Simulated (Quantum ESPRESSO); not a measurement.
# CrSe2: a ladder in the plane-wave cutoff, part 2 of 2

Aim: see how far moments and order energies of CrSe2 move with the plane-wave cutoff, and what each rung costs.

Quantum ESPRESSO 7.5; PBE; plane waves with GBRV 1.5 PBE potentials, no spin-orbit coupling (settings of the first rung).

So far, largest spin moment in the atom's sphere (μB): step 2 (rung 1, start ferro +) 2.39; step 3 (rung 1, start antiferro q=(0,1/2,1/2) +-) 2.26; step 4 (rung 2, start ferro +) 2.44; step 5 (rung 2, start antiferro q=(0,1/2,1/2) +-) 2.33; step 6 (rung 3, start ferro +) 2.42.

## (7) Rung 3, start antiferro q=(0,1/2,1/2) +-

File pw.in:

```
&CONTROL
  calculation = 'scf'
  prefix = 'pwscf'
  outdir = './tmp'
  pseudo_dir = './pseudo'
  disk_io = 'nowf'
/
&SYSTEM
  ibrav = 0
  celldm(1) = 8
  nat = 6
  ntyp = 3
  ecutwfc = 32
  ecutrho = 224
  nbnd = 36
  occupations = 'smearing'
  smearing = 'fd'
  degauss = 0.00734986
  nspin = 2
  starting_magnetization(1) = 0.2143
  starting_magnetization(2) = -0.2143
  starting_magnetization(3) = 0
/
&ELECTRONS
  conv_thr = 1.2d-08
  electron_maxstep = 150
  mixing_beta = 0.3
/
ATOMIC_SPECIES
Cr1    51.9961 cr_pbe_v1.5.uspp.F.UPF
Cr2    51.9961 cr_pbe_v1.5.uspp.F.UPF
Se     78.9710 se_pbe_v1.uspp.F.UPF
CELL_PARAMETERS alat
   0.8333847648077    0.0000000000000    0.0000000000000
  -0.8333847648077    1.4434647548815    0.0000000000000
  -0.4166923824039    0.7217323774408    1.3636799600999
ATOMIC_POSITIONS crystal
Cr1     0.0000000000    0.0000000000    0.0000000000
Cr2     0.0000000000    0.5000000000    0.0000000000
Se      0.6666666700    0.7902411600    0.7528510100
Se      0.6666666700    0.2902411600    0.7528510100
Se      0.3333333300    0.2097588400    0.2471489900
Se      0.3333333300    0.7097588400    0.2471489900
K_POINTS automatic
8 4 4 0 0 0
```

Command:

```console
OMP_NUM_THREADS=1 mpirun -n 2 pw.x -nk 2 -in pw.in > pw.out
```

The log of the run:

```text
     [... lines left out ...]
Program PWSCF v.7.5 starts
     [... lines left out ...]
     number of atoms/cell      =            6
     [... lines left out ...]
     number of electrons       =        52.00
     number of Kohn-Sham states=           36
     kinetic-energy cutoff     =      32.0000  Ry
     charge density cutoff     =     224.0000  Ry
     scf convergence threshold =      1.2E-08
     [... lines left out ...]
      4 Sym. Ops., with inversion, found
     [... lines left out ...]
     number of k points=    56  Fermi-Dirac smearing, width (Ry)=  0.0073
     [... lines left out ...]
     iteration # 14     ecut=    32.00 Ry     beta= 0.30
     [... lines left out ...]
     Magnetic moment per site  (integrated on atomic sphere of radius R)
     atom   1 (R=0.242)  charge= 12.0874  magn=  2.3107
     atom   2 (R=0.242)  charge= 12.0874  magn= -2.3107
     atom   3 (R=0.242)  charge=  3.6744  magn=  0.0256
     atom   4 (R=0.242)  charge=  3.6744  magn= -0.0256
     atom   5 (R=0.242)  charge=  3.6744  magn=  0.0256
     atom   6 (R=0.242)  charge=  3.6744  magn= -0.0256
     [... lines left out ...]
     the Fermi energy is     7.8492 ev
!    total energy              =    -525.58558144 Ry
     estimated scf accuracy    <          2.5E-09 Ry
     smearing contrib. (-TS)   =      -0.01027652 Ry
     [... lines left out ...]
     total magnetization       =    -0.00 Bohr mag/cell
     absolute magnetization    =     5.51 Bohr mag/cell
     convergence has been achieved in  14 iterations
```

Run time: 92 s. Hardware: 2 MPI ranks of INTEL XEON PLATINUM 8581C at 2.10GHz (Emerald Rapids), shared host; peak memory 0.48 GiB; 3.1 min of CPU time.

Numbers from this step:

```yaml
magnetization: 0 μB
final_state: antiferromagnetic
largest_moment: 2.311 μB
```

## (8) Rung 4, start ferro +

File pw.in:

```
&CONTROL
  calculation = 'scf'
  prefix = 'pwscf'
  outdir = './tmp'
  pseudo_dir = './pseudo'
  disk_io = 'nowf'
/
&SYSTEM
  ibrav = 0
  celldm(1) = 8
  nat = 3
  ntyp = 2
  ecutwfc = 40
  ecutrho = 280
  nbnd = 22
  occupations = 'smearing'
  smearing = 'fd'
  degauss = 0.00734986
  nspin = 2
  starting_magnetization(1) = 0.2143
  starting_magnetization(2) = 0
/
&ELECTRONS
  conv_thr = 6d-09
  electron_maxstep = 150
  mixing_beta = 0.3
/
ATOMIC_SPECIES
Cr     51.9961 cr_pbe_v1.5.uspp.F.UPF
Se     78.9710 se_pbe_v1.uspp.F.UPF
CELL_PARAMETERS alat
   0.8333847648077    0.0000000000000    0.0000000000000
  -0.4166923824039    0.7217323774408    0.0000000000000
   0.0000000000000    0.0000000000000    1.3636799600999
ATOMIC_POSITIONS crystal
Cr      0.0000000000    0.0000000000    0.0000000000
Se      0.6666666700    0.3333333300    0.7528510100
Se      0.3333333300    0.6666666700    0.2471489900
K_POINTS automatic
8 8 4 0 0 0
```

The log of the run:

```text
     [... lines left out ...]
Program PWSCF v.7.5 starts
     [... lines left out ...]
     number of atoms/cell      =            3
     [... lines left out ...]
     number of electrons       =        26.00
     number of Kohn-Sham states=           22
     kinetic-energy cutoff     =      40.0000  Ry
     charge density cutoff     =     280.0000  Ry
     scf convergence threshold =      6.0E-09
     [... lines left out ...]
     12 Sym. Ops., with inversion, found
     [... lines left out ...]
     number of k points=    35  Fermi-Dirac smearing, width (Ry)=  0.0073
     [... lines left out ...]
     iteration # 12     ecut=    40.00 Ry     beta= 0.30
     [... lines left out ...]
     Magnetic moment per site  (integrated on atomic sphere of radius R)
     atom   1 (R=0.242)  charge= 12.0872  magn=  2.4230
     atom   2 (R=0.242)  charge=  3.6768  magn= -0.1741
     atom   3 (R=0.242)  charge=  3.6768  magn= -0.1741
     [... lines left out ...]
     the Fermi energy is     7.8477 ev
!    total energy              =    -262.80253062 Ry
     estimated scf accuracy    <          5.7E-09 Ry
     smearing contrib. (-TS)   =      -0.00443322 Ry
     [... lines left out ...]
     total magnetization       =     2.20 Bohr mag/cell
     absolute magnetization    =     3.17 Bohr mag/cell
     convergence has been achieved in  12 iterations
```

Elapsed: 24 s, on 2 MPI ranks; peak memory 0.25 GiB; 48 s of CPU time.

This step gave:

```
magnetization  : 2.196 μB
final state    : ferromagnetic
largest moment : 2.423 μB
```

## (9) Rung 4, start antiferro q=(0,1/2,1/2) +-

File pw.in:

```
&CONTROL
  calculation = 'scf'
  prefix = 'pwscf'
  outdir = './tmp'
  pseudo_dir = './pseudo'
  disk_io = 'nowf'
/
&SYSTEM
  ibrav = 0
  celldm(1) = 8
  nat = 6
  ntyp = 3
  ecutwfc = 40
  ecutrho = 280
  nbnd = 36
  occupations = 'smearing'
  smearing = 'fd'
  degauss = 0.00734986
  nspin = 2
  starting_magnetization(1) = 0.2143
  starting_magnetization(2) = -0.2143
  starting_magnetization(3) = 0
/
&ELECTRONS
  conv_thr = 1.2d-08
  electron_maxstep = 150
  mixing_beta = 0.3
/
ATOMIC_SPECIES
Cr1    51.9961 cr_pbe_v1.5.uspp.F.UPF
Cr2    51.9961 cr_pbe_v1.5.uspp.F.UPF
Se     78.9710 se_pbe_v1.uspp.F.UPF
CELL_PARAMETERS alat
   0.8333847648077    0.0000000000000    0.0000000000000
  -0.8333847648077    1.4434647548815    0.0000000000000
  -0.4166923824039    0.7217323774408    1.3636799600999
ATOMIC_POSITIONS crystal
Cr1     0.0000000000    0.0000000000    0.0000000000
Cr2     0.0000000000    0.5000000000    0.0000000000
Se      0.6666666700    0.7902411600    0.7528510100
Se      0.6666666700    0.2902411600    0.7528510100
Se      0.3333333300    0.2097588400    0.2471489900
Se      0.3333333300    0.7097588400    0.2471489900
K_POINTS automatic
8 4 4 0 0 0
```

The log of the run:

```text
     [... lines left out ...]
Program PWSCF v.7.5 starts
     [... lines left out ...]
     number of atoms/cell      =            6
     [... lines left out ...]
     number of electrons       =        52.00
     number of Kohn-Sham states=           36
     kinetic-energy cutoff     =      40.0000  Ry
     charge density cutoff     =     280.0000  Ry
     scf convergence threshold =      1.2E-08
     [... lines left out ...]
      4 Sym. Ops., with inversion, found
     [... lines left out ...]
     number of k points=    56  Fermi-Dirac smearing, width (Ry)=  0.0073
     [... lines left out ...]
     iteration # 14     ecut=    40.00 Ry     beta= 0.30
     [... lines left out ...]
     Magnetic moment per site  (integrated on atomic sphere of radius R)
     atom   1 (R=0.242)  charge= 12.0863  magn=  2.3095
     atom   2 (R=0.242)  charge= 12.0863  magn= -2.3095
     atom   3 (R=0.242)  charge=  3.6741  magn=  0.0256
     atom   4 (R=0.242)  charge=  3.6741  magn= -0.0256
     atom   5 (R=0.242)  charge=  3.6741  magn=  0.0256
     atom   6 (R=0.242)  charge=  3.6741  magn= -0.0256
     [... lines left out ...]
     the Fermi energy is     7.8501 ev
!    total energy              =    -525.59472082 Ry
     estimated scf accuracy    <          2.7E-09 Ry
     smearing contrib. (-TS)   =      -0.01027794 Ry
     [... lines left out ...]
     total magnetization       =     0.00 Bohr mag/cell
     absolute magnetization    =     5.51 Bohr mag/cell
     convergence has been achieved in  14 iterations
```

The job ended after 2.5 min (2 MPI ranks; peak memory 0.63 GiB).

Numbers from this step:

| Property | Result |
| --- | --- |
| magnetization | 0 μB |
| final state | antiferromagnetic |
| largest moment | 2.310 μB |

## (10) Rung 5, start ferro +

File pw.in:

```
&CONTROL
  calculation = 'scf'
  prefix = 'pwscf'
  outdir = './tmp'
  pseudo_dir = './pseudo'
  disk_io = 'nowf'
/
&SYSTEM
  ibrav = 0
  celldm(1) = 8
  nat = 3
  ntyp = 2
  ecutwfc = 56
  ecutrho = 392
  nbnd = 22
  occupations = 'smearing'
  smearing = 'fd'
  degauss = 0.00734986
  nspin = 2
  starting_magnetization(1) = 0.2143
  starting_magnetization(2) = 0
/
&ELECTRONS
  conv_thr = 6d-09
  electron_maxstep = 150
  mixing_beta = 0.3
/
ATOMIC_SPECIES
Cr     51.9961 cr_pbe_v1.5.uspp.F.UPF
Se     78.9710 se_pbe_v1.uspp.F.UPF
CELL_PARAMETERS alat
   0.8333847648077    0.0000000000000    0.0000000000000
  -0.4166923824039    0.7217323774408    0.0000000000000
   0.0000000000000    0.0000000000000    1.3636799600999
ATOMIC_POSITIONS crystal
Cr      0.0000000000    0.0000000000    0.0000000000
Se      0.6666666700    0.3333333300    0.7528510100
Se      0.3333333300    0.6666666700    0.2471489900
K_POINTS automatic
8 8 4 0 0 0
```

The log of the run:

```text
     [... lines left out ...]
Program PWSCF v.7.5 starts
     [... lines left out ...]
     number of atoms/cell      =            3
     [... lines left out ...]
     number of electrons       =        26.00
     number of Kohn-Sham states=           22
     kinetic-energy cutoff     =      56.0000  Ry
     charge density cutoff     =     392.0000  Ry
     scf convergence threshold =      6.0E-09
     [... lines left out ...]
     12 Sym. Ops., with inversion, found
     [... lines left out ...]
     number of k points=    35  Fermi-Dirac smearing, width (Ry)=  0.0073
     [... lines left out ...]
     iteration # 13     ecut=    56.00 Ry     beta= 0.30
     [... lines left out ...]
     Magnetic moment per site  (integrated on atomic sphere of radius R)
     atom   1 (R=0.242)  charge= 12.0872  magn=  2.4231
     atom   2 (R=0.242)  charge=  3.6766  magn= -0.1740
     atom   3 (R=0.242)  charge=  3.6766  magn= -0.1740
     [... lines left out ...]
     the Fermi energy is     7.8469 ev
!    total energy              =    -262.80293729 Ry
     estimated scf accuracy    <          1.5E-10 Ry
     smearing contrib. (-TS)   =      -0.00443325 Ry
     [... lines left out ...]
     total magnetization       =     2.20 Bohr mag/cell
     absolute magnetization    =     3.17 Bohr mag/cell
     convergence has been achieved in  13 iterations
```

Run time: 37 s. Hardware: 2 MPI ranks; peak memory 0.41 GiB.

This step gave:

```
magnetization  : 2.196 μB
final state    : ferromagnetic
largest moment : 2.423 μB
```

## (11) Rung 5, start antiferro q=(0,1/2,1/2) +-

File pw.in:

```
&CONTROL
  calculation = 'scf'
  prefix = 'pwscf'
  outdir = './tmp'
  pseudo_dir = './pseudo'
  disk_io = 'nowf'
/
&SYSTEM
  ibrav = 0
  celldm(1) = 8
  nat = 6
  ntyp = 3
  ecutwfc = 56
  ecutrho = 392
  nbnd = 36
  occupations = 'smearing'
  smearing = 'fd'
  degauss = 0.00734986
  nspin = 2
  starting_magnetization(1) = 0.2143
  starting_magnetization(2) = -0.2143
  starting_magnetization(3) = 0
/
&ELECTRONS
  conv_thr = 1.2d-08
  electron_maxstep = 150
  mixing_beta = 0.3
/
ATOMIC_SPECIES
Cr1    51.9961 cr_pbe_v1.5.uspp.F.UPF
Cr2    51.9961 cr_pbe_v1.5.uspp.F.UPF
Se     78.9710 se_pbe_v1.uspp.F.UPF
CELL_PARAMETERS alat
   0.8333847648077    0.0000000000000    0.0000000000000
  -0.8333847648077    1.4434647548815    0.0000000000000
  -0.4166923824039    0.7217323774408    1.3636799600999
ATOMIC_POSITIONS crystal
Cr1     0.0000000000    0.0000000000    0.0000000000
Cr2     0.0000000000    0.5000000000    0.0000000000
Se      0.6666666700    0.7902411600    0.7528510100
Se      0.6666666700    0.2902411600    0.7528510100
Se      0.3333333300    0.2097588400    0.2471489900
Se      0.3333333300    0.7097588400    0.2471489900
K_POINTS automatic
8 4 4 0 0 0
```

The log of the run:

```text
     [... lines left out ...]
Program PWSCF v.7.5 starts
     [... lines left out ...]
     number of atoms/cell      =            6
     [... lines left out ...]
     number of electrons       =        52.00
     number of Kohn-Sham states=           36
     kinetic-energy cutoff     =      56.0000  Ry
     charge density cutoff     =     392.0000  Ry
     scf convergence threshold =      1.2E-08
     [... lines left out ...]
      4 Sym. Ops., with inversion, found
     [... lines left out ...]
     number of k points=    56  Fermi-Dirac smearing, width (Ry)=  0.0073
     [... lines left out ...]
     iteration # 14     ecut=    56.00 Ry     beta= 0.30
     [... lines left out ...]
     Magnetic moment per site  (integrated on atomic sphere of radius R)
     atom   1 (R=0.242)  charge= 12.0873  magn=  2.3098
     atom   2 (R=0.242)  charge= 12.0873  magn= -2.3098
     atom   3 (R=0.242)  charge=  3.6746  magn=  0.0256
     atom   4 (R=0.242)  charge=  3.6746  magn= -0.0255
     atom   5 (R=0.242)  charge=  3.6746  magn=  0.0256
     atom   6 (R=0.242)  charge=  3.6746  magn= -0.0255
     [... lines left out ...]
     the Fermi energy is     7.8493 ev
!    total energy              =    -525.59554595 Ry
     estimated scf accuracy    <          1.4E-09 Ry
     smearing contrib. (-TS)   =      -0.01027571 Ry
     [... lines left out ...]
     total magnetization       =    -0.00 Bohr mag/cell
     absolute magnetization    =     5.51 Bohr mag/cell
     convergence has been achieved in  14 iterations
```

Elapsed: 4.3 min, on 2 MPI ranks; peak memory 0.97 GiB.

This step gave:

```yaml
magnetization: 0 μB
final_state: antiferromagnetic
largest_moment: 2.310 μB
```

## (12) The rungs together

Ladder, by row:

```csv
rung,cutoff (eV),state from the first start,state from the second start,second less first (meV a seeded atom),"moment, first (μB)","moment, second (μB)",CPU time (s)
1,245,ferromagnetic,antiferromagnetic,-46.14,2.39,2.259,104.5
2,327,ferromagnetic,antiferromagnetic,75.65,2.441,2.331,166.6
3,435,ferromagnetic,antiferromagnetic,70.56,2.423,2.311,211.7
4,544,ferromagnetic,antiferromagnetic,70.34,2.423,2.31,352.1
5,762,ferromagnetic,antiferromagnetic,70.26,2.423,2.31,591.6
```

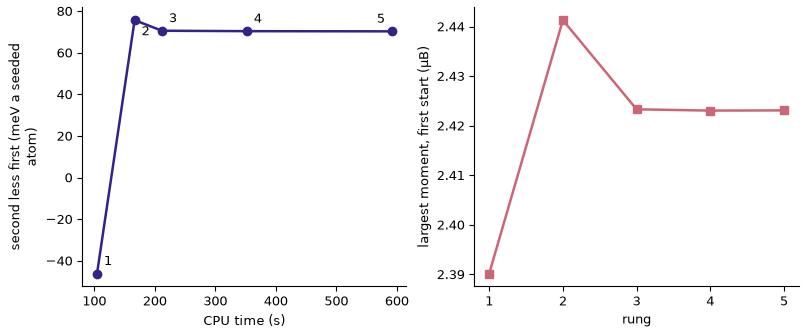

Result against cost, rungs numbered as in the table, and the moment by rung.

## (13) What came out

```yaml
range_of_the_largest_moment_first_start: 2.39 to 2.44 μB; second start 2.26 to 2.33 μB
range_of_cpu_time: 1.7 min to 9.9 min
range_of_the_energy_difference: -46.1 to 75.6 meV a seeded atom
first_rung_that_agrees_with_the_last_margins_below: 3
```

What this shows: From rung 3 on the states are those of the last rung, the moments stay within 0.05 μB of it and the difference within 3.5 meV; rung 3 took 36 % of its CPU time. The sign of the difference changes along the ladder, so the order that comes out lowest hangs on the rung. Energies are free energies at an electronic temperature of 1160 K, which lowers moments and differences where the moments are itinerant.

[Logs and program files are shortened in this print: banners, set-up blocks, solver, clock and traceback lines can be left out without a mark of their own.]

[Logs are printed without paths, hosts, clocks, repeated set-up lines and the standing remarks that a program may print on its own settings, such as how far it seeks lower states.]

[Hosts, paths, dates, database ids (printed as entryN), source tags and the programs' standing remarks are cut or masked in the printed files.]

[Where a cell is said to come from a database of computed structures, the database is the Materials Project.]
